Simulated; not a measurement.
C$_{2}$H$_{5}$OSi (charge +1): geometry relaxation (part 1 of 2)

System: C$_{2}$H$_{5}$OSi, charge +1.
Method: RKS PBE-D4/def2-SVP.

Figures and captions count atoms from 1; the log counts them from 0 in places.

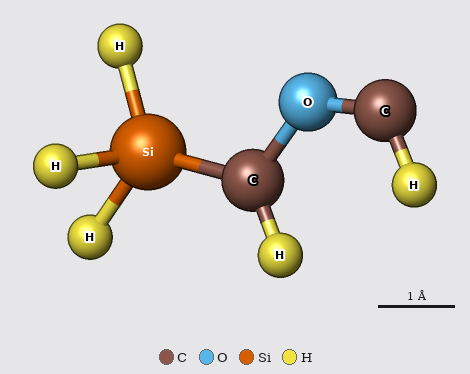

The structure as given in the input (ball-and-stick view, seen at a tilt). Bond lengths as drawn: C–H 1.09 Å, C–O 1.25 to 1.37 Å, C–Si 1.73 Å and H–Si 1.42 to 1.47 Å.

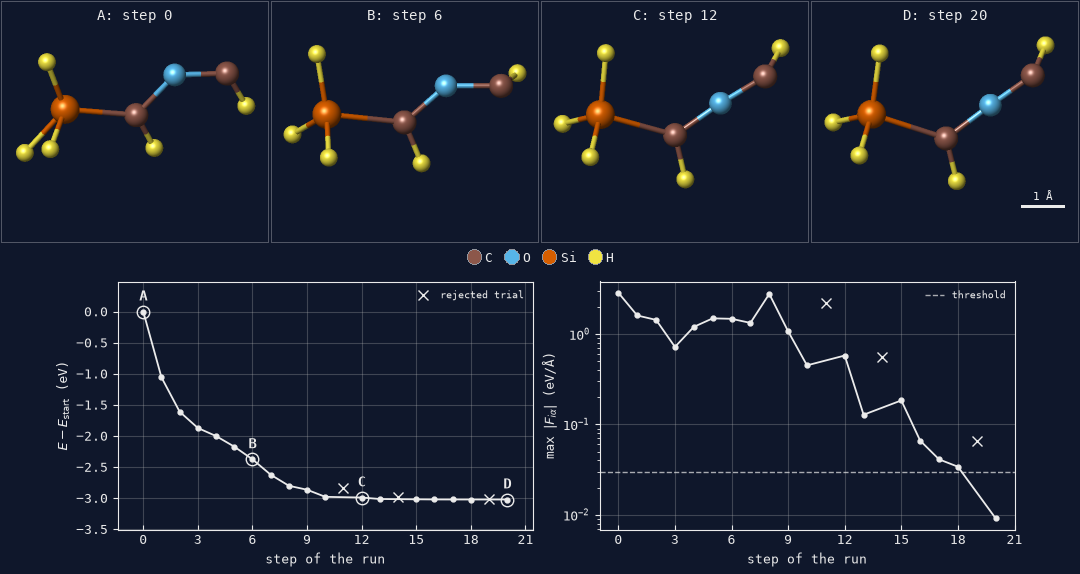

Frames of the relaxation (ball-and-stick view, seen at a tilt) above the curves, on which the letters mark them (the first geometry is step 0 here and step 1 in the log).

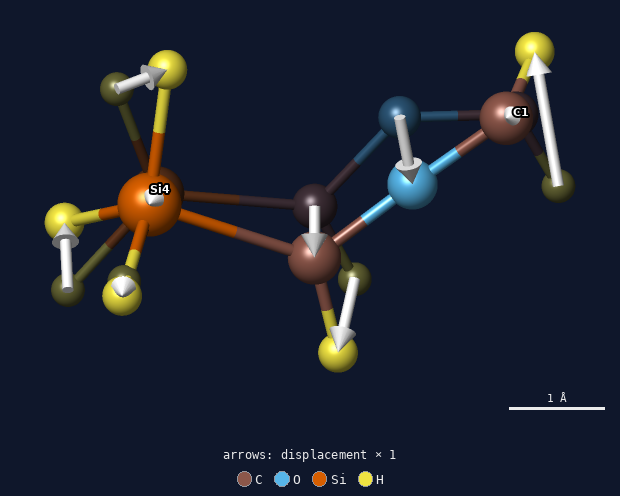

Start (faint) and end (solid) with the displacements as white arrows, at true length (ball-and-stick view, seen at a tilt). The two geometries are laid on each other by the best rigid fit. Over 20 geometry steps the energy falls by 3.022 eV. Largest force component: 2.9 eV/Å at the start, 0.0091 eV/Å at the end. The line search rejected the trial steps at points 11, 14, 19 (counted from 0) and went back. H5 moves most after the best rigid fit: 1.44 Å. By element the largest moves are H 1.44 Å, O 0.80 Å, C 0.55 Å, Si 0.26 Å. Among the contacts that change: C3–Si4 1.735 → 1.935 Å, O2–C3 1.372 → 1.290 Å, Si4–H6 1.420 → 1.498 Å, C1–H5 1.089 → 1.121 Å. Among the angles that change: H6–Si4–H9 68.5° → 113.1°, C1–O2–C3 125.8° → 168.2°, H6–Si4–H8 89.5° → 114.9°. (Atoms are counted from 1 in the order of the input.)

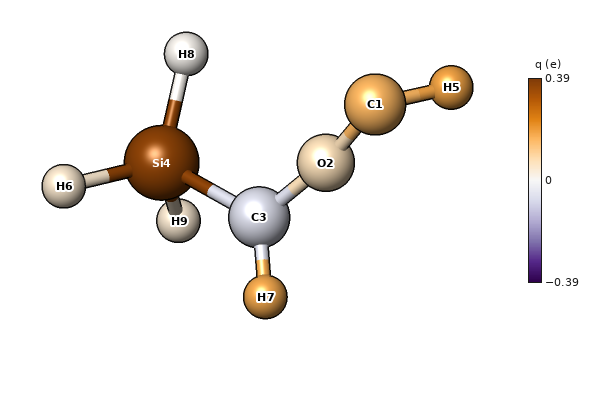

Mulliken charges, as the colour of each atom (ball-and-stick view, seen at a tilt; atoms are numbered from 1 in the order of the input). By element: C −0.06 to +0.16, O +0.07, Si +0.37 and H +0.01 to +0.18 e.

These pictures come from the run below.

**The input**
```yaml
crystal:
  periodic: [false, false, false]
  atoms:
    - {symbol: C, position_ang: [0.592312, 1.770885, -0.534797]}
    - {symbol: O, position_ang: [-0.144455, 0.833617, -0.153074]}
    - {symbol: C, position_ang: [0.247582, -0.465482, 0.046525]}
    - {symbol: Si, position_ang: [-0.935806, -1.616365, 0.580361]}
    - {symbol: H, position_ang: [1.647473, 1.598370, -0.742030]}
    - {symbol: H, position_ang: [-0.813550, -1.922805, 1.961501]}
    - {symbol: H, position_ang: [1.296137, -0.664970, -0.153403]}
    - {symbol: H, position_ang: [-2.325076, -1.193363, 0.809828]}
    - {symbol: H, position_ang: [-0.490539, -3.000422, 0.786248]}
basis:
  gaussian: {orbitals: def2-SVP}
total_charge: 1
hamiltonian: {xc: pbe, dispersion: d4}
relax: {f_tol: 0.03, max_steps: 250}
```

Launched with:
```bash
dft run in.yaml --threads 2 --pin off --events-out ev --progress --plain --max-ram 4352MiB
```

**What the program printed**
```
Functional definition: PBE
  name "PBE"
  cite "Perdew, Burke & Ernzerhof, Phys. Rev. Lett. 77, 3865 (1996) doi:10.1103/PhysRevLett.77.3865"
  parent pbe
  parameter kappa = 0.804
  parameter beta = 0.06672455060314922
  exchange = pbe_x(kappa = kappa, mu = beta*pi^2/3)
  correlation = pbe_c(beta = beta)
945 factors; their error is unknown
mean field evaluation 1: about -12027.8588 eV, gradient 8.3e1 eV
mean field evaluation 2: about -11745.2643 eV, gradient 2.8e2 eV
mean field evaluation 4: about -12023.7483 eV, gradient 8.2e1 eV
mean field evaluation 8: about -12040.8593 eV, gradient 4.0e1 eV
mean field evaluation 16: about -12049.8118 eV, gradient 1.3e-3 eV
mean field -12049.81175587 eV, -442.8224143726 hartree, gradient 7.9e-6 eV, S^2 0.000000; 1 other end points of the search recorded, 0 dependent functions left out
the calculation of the forces begins
reference -12049.81178834 eV, -442.8224155657 hartree; 19, 19 occupied and 66, 66 virtual orbitals, 945 factors
relax step   1: F+E_penalty+E_count = -12049.94178125 eV  Δ(F+E_penalty+E_count) = +0.000e0 eV  max|allowed force component| = 2.867e0 eV/Å  Δτ_max = 0.0000 Å  (99 SCF iters, accepted)
these checks for a lower state are left out or cut short: starts, cluster_reference, orbital_swaps, neighbouring_geometries, increment
945 factors; their error is unknown
mean field evaluation 32: about -12050.8709 eV, gradient 3.5e-4 eV
mean field -12050.87088942 eV, -442.8613368127 hartree, gradient 1.2e-5 eV, S^2 0.000000; 1 other end points of the search recorded, 0 dependent functions left out
[... from here on the field's lines of each further geometry are left out, up to the last ...]
relax step   2: F+E_penalty+E_count = -12050.99947736 eV  Δ(F+E_penalty+E_count) = -1.058e0 eV  max|allowed force component| = 1.608e0 eV/Å  Δτ_max = 0.1947 Å  (64 SCF iters, accepted)
relax step   3: F+E_penalty+E_count = -12051.55214901 eV  Δ(F+E_penalty+E_count) = -5.527e-1 eV  max|allowed force component| = 1.436e0 eV/Å  Δτ_max = 0.1950 Å  (41 SCF iters, accepted)
relax step   4: F+E_penalty+E_count = -12051.81380847 eV  Δ(F+E_penalty+E_count) = -2.617e-1 eV  max|allowed force component| = 7.217e-1 eV/Å  Δτ_max = 0.1949 Å  (39 SCF iters, accepted)
relax step   5: F+E_penalty+E_count = -12051.94353006 eV  Δ(F+E_penalty+E_count) = -1.297e-1 eV  max|allowed force component| = 1.202e0 eV/Å  Δτ_max = 0.2000 Å  (40 SCF iters, accepted)
relax step   6: F+E_penalty+E_count = -12052.11362518 eV  Δ(F+E_penalty+E_count) = -1.701e-1 eV  max|allowed force component| = 1.494e0 eV/Å  Δτ_max = 0.1953 Å  (39 SCF iters, accepted)
relax step   7: F+E_penalty+E_count = -12052.31744929 eV  Δ(F+E_penalty+E_count) = -2.038e-1 eV  max|allowed force component| = 1.477e0 eV/Å  Δτ_max = 0.1953 Å  (36 SCF iters, accepted)
relax step   8: F+E_penalty+E_count = -12052.56473921 eV  Δ(F+E_penalty+E_count) = -2.473e-1 eV  max|allowed force component| = 1.330e0 eV/Å  Δτ_max = 0.1911 Å  (36 SCF iters, accepted)
relax step   9: F+E_penalty+E_count = -12052.74268441 eV  Δ(F+E_penalty+E_count) = -1.779e-1 eV  max|allowed force component| = 2.784e0 eV/Å  Δτ_max = 0.1980 Å  (36 SCF iters, accepted)
relax step  10: F+E_penalty+E_count = -12052.80672633 eV  Δ(F+E_penalty+E_count) = -6.404e-2 eV  max|allowed force component| = 1.073e0 eV/Å  Δτ_max = 0.2000 Å  (36 SCF iters, accepted)
relax step  11: F+E_penalty+E_count = -12052.92067021 eV  Δ(F+E_penalty+E_count) = -1.139e-1 eV  max|allowed force component| = 4.509e-1 eV/Å  Δτ_max = 0.1985 Å  (36 SCF iters, accepted)
relax step  12: F+E_penalty+E_count = -12052.78520232 eV  Δ(F+E_penalty+E_count) = +1.355e-1 eV  max|allowed force component| = 2.187e0 eV/Å  Δτ_max = 0.1952 Å  (35 SCF iters, rejected (line search))
relax step  13: F+E_penalty+E_count = -12052.93173309 eV  Δ(F+E_penalty+E_count) = -1.106e-2 eV  max|allowed force component| = 5.794e-1 eV/Å  Δτ_max = 0.0912 Å  (31 SCF iters, accepted)
relax step  14: F+E_penalty+E_count = -12052.95577666 eV  Δ(F+E_penalty+E_count) = -2.404e-2 eV  max|allowed force component| = 1.281e-1 eV/Å  Δτ_max = 0.0689 Å  (30 SCF iters, accepted)
relax step  15: F+E_penalty+E_count = -12052.91911345 eV  Δ(F+E_penalty+E_count) = +3.666e-2 eV  max|allowed force component| = 5.631e-1 eV/Å  Δτ_max = 0.1500 Å  (30 SCF iters, rejected (line search))
relax step  16: F+E_penalty+E_count = -12052.96051340 eV  Δ(F+E_penalty+E_count) = -4.737e-3 eV  max|allowed force component| = 1.845e-1 eV/Å  Δτ_max = 0.0726 Å  (30 SCF iters, accepted)
relax step  17: F+E_penalty+E_count = -12052.96283691 eV  Δ(F+E_penalty+E_count) = -2.324e-3 eV  max|allowed force component| = 6.615e-2 eV/Å  Δτ_max = 0.0124 Å  (31 SCF iters, accepted)
relax step  18: F+E_penalty+E_count = -12052.96333312 eV  Δ(F+E_penalty+E_count) = -4.962e-4 eV  max|allowed force component| = 4.109e-2 eV/Å  Δτ_max = 0.0099 Å  (31 SCF iters, accepted)
relax step  19: F+E_penalty+E_count = -12052.96362134 eV  Δ(F+E_penalty+E_count) = -2.882e-4 eV  max|allowed force component| = 3.406e-2 eV/Å  Δτ_max = 0.0166 Å  (31 SCF iters, accepted)
relax step  20: F+E_penalty+E_count = -12052.96332961 eV  Δ(F+E_penalty+E_count) = +2.917e-4 eV  max|allowed force component| = 6.543e-2 eV/Å  Δτ_max = 0.0114 Å  (30 SCF iters, rejected (line search))
the calculation of the forces begins
reference -12052.83675507 eV, -442.9335810428 hartree; 19, 19 occupied and 66, 66 virtual orbitals, 945 factors
relax step  21: F+E_penalty+E_count = -12052.96370201 eV  Δ(F+E_penalty+E_count) = -8.067e-5 eV  max|allowed force component| = 9.147e-3 eV/Å  Δτ_max = 0.0055 Å  (31 SCF iters, accepted)
945 factors; their error is unknown
mean field evaluation 192: about -12052.8934 eV, gradient 7.2e-1 eV
mean field -12052.83672245 eV, -442.9335798440 hartree, gradient 1.1e-5 eV, S^2 0.000000; 1 other end points of the search recorded, 0 dependent functions left out
the calculation of the forces begins
reference -12052.83675507 eV, -442.9335810428 hartree; 19, 19 occupied and 66, 66 virtual orbitals, 945 factors
Total energy: -12052.96373463 eV, -442.9382474554 hartree
Atom 0 at     0.504320     1.717280    -0.405377 Å, force    -0.002976     0.009147    -0.002761 eV/Å
Atom 1 at     0.602059     0.518376    -0.111167 Å, force     0.004391    -0.002133     0.005419 eV/Å
Atom 2 at     0.622761    -0.649896     0.435402 Å, force    -0.002554    -0.005985     0.001347 eV/Å
Atom 3 at    -0.989778    -1.646004     0.824407 Å, force     0.000876    -0.002243    -0.000053 eV/Å
Atom 4 at     0.521713     1.912666    -1.509281 Å, force     0.000315    -0.000317    -0.003784 eV/Å
Atom 5 at    -0.941205    -1.816787     2.311673 Å, force     0.002055    -0.000490     0.002553 eV/Å
Atom 6 at     1.659192    -0.982252     0.651011 Å, force    -0.000080    -0.000005     0.000758 eV/Å
Atom 7 at    -2.102543    -0.783444     0.325408 Å, force    -0.001438     0.002539    -0.001235 eV/Å
Atom 8 at    -0.802442    -2.930474     0.079081 Å, force    -0.000590    -0.000514    -0.002243 eV/Å
Dipole moment:     0.306140     0.177562    -0.341799 e Å
```

**Trajectory as extended XYZ (Å, eV, eV/Å), 21 frames, from step=1 to step=21**
```
9
Properties=species:S:1:pos:R:3:forces:R:3 step=1 energy=-12049.94178
C     0.5923    1.7709   -0.5348   -0.2035   2.2641   1.6187
O    -0.1445    0.8336   -0.1531   -1.0859  -0.4821  -1.4269
C     0.2476   -0.4655    0.0465    1.1947   0.3849  -0.0558
Si   -0.9358   -1.6164    0.5804   -2.1489  -0.6335  -0.4416
H     1.6475    1.5984   -0.7420    0.9863  -0.6597  -1.1236
H    -0.8135   -1.9228    1.9615    0.6297   0.0285   2.8667
H     1.2961   -0.6650   -0.1534    0.8135  -0.0513   0.0434
H    -2.3251   -1.1934    0.8098   -0.5640   0.1771  -0.6208
H    -0.4905   -3.0004    0.7862    0.3782  -1.0280  -0.8601
9
Properties=species:S:1:pos:R:3:forces:R:3 step=2 energy=-12050.99948
C     0.6311    1.8403   -0.3571    0.6196  -0.4986  -0.1190
O    -0.1691    0.8205   -0.2536    0.5525  -0.5159   0.0242
C     0.2446   -0.4763    0.0256    0.5391   1.5775  -0.8087
Si   -0.9575   -1.6277    0.6467   -1.6077  -1.4830   1.2033
H     1.6349    1.5707   -0.8780   -0.7399   0.3391   0.1478
H    -0.7628   -1.8664    2.1090    0.4534   0.5299   0.9856
H     1.3273   -0.6570   -0.0940    0.2124   0.0886   0.1326
H    -2.3826   -1.2011    0.7306   -0.0694   0.0519  -0.6177
H    -0.4919   -3.0636    0.6721    0.0400  -0.0894  -0.9481
9
Properties=species:S:1:pos:R:3:forces:R:3 step=3 energy=-12051.55215
C     0.6534    1.8225   -0.3118    0.3488  -0.6280  -0.2497
O    -0.1583    0.7953   -0.2633    0.5432  -0.2011   0.0704
C     0.2341   -0.4919    0.0038    0.1739   0.9221  -0.1734
Si   -0.9836   -1.6532    0.7577   -0.6714  -1.4359   0.9812
H     1.6089    1.5828   -0.9159   -0.5712   0.3396   0.1331
H    -0.6922   -1.7579    2.2548    0.1796   0.4892  -0.0346
H     1.3341   -0.6507   -0.0602   -0.0428   0.0009   0.0968
H    -2.4175   -1.2122    0.6316    0.2818  -0.0565  -0.3261
H    -0.5049   -3.0952    0.5046   -0.2420   0.5697  -0.4976
9
Properties=species:S:1:pos:R:3:forces:R:3 step=4 energy=-12051.81381
C     0.6720    1.7914   -0.2930    0.1808  -0.1995  -0.2360
O    -0.1347    0.7638   -0.2417    0.5900  -0.3495   0.3546
C     0.2361   -0.5016    0.0789   -0.2329   0.3254  -0.3267
Si   -1.0063   -1.7158    0.8534   -0.0384  -0.6056   0.1198
H     1.5587    1.6195   -0.9965   -0.4146   0.1875   0.0084
H    -0.6330   -1.6218    2.3413   -0.1186   0.0137  -0.4145
H     1.3352   -0.6713    0.0013   -0.0550   0.0523   0.2509
H    -2.4058   -1.2297    0.5430    0.3581  -0.1461   0.0401
H    -0.5480   -3.0950    0.3145   -0.2695   0.7217   0.2034
```

Time and hardware: the run behind this (9 atoms in its input) took 35 s of wall time on 2 threads of Intel Xeon. The host was shared, and the program was a development build.
